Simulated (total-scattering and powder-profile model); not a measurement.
# K₂MnP₂S₆: one structure, two pair distribution functions

K₂MnP₂S₆ in the monoclinic space group P2₁/c; a = 6.194 Å, b = 12.332 Å, c = 8.849 Å and β = 122.0° (computed by DFT). Both functions were computed from this structure, cut at Q = 40 Å⁻¹.

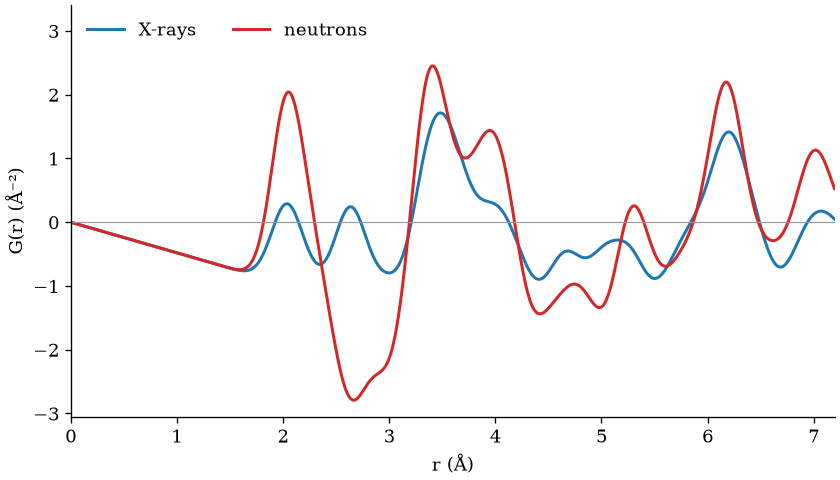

Every pair of atoms contributes at the same distance to both curves, but not with the same weight, since it counts by the product of what both atoms scatter. Mn–P pairs, nearest at 2.99 Å, have a weight of 1.27 with X-rays and −2.42 with neutrons (1 would be a pair of average scatterers). With a negative weight such pairs lower the curve where they lie. X-rays weigh atoms by their electrons (Mn 25, K 19, S 16 and P 15), neutrons by nuclear scattering lengths (Mn −3.7 fm, K 3.7 fm, S 2.8 fm and P 5.1 fm). The structure is taken as given: this run doesn't tell whether it is the form that the compound takes at room conditions.
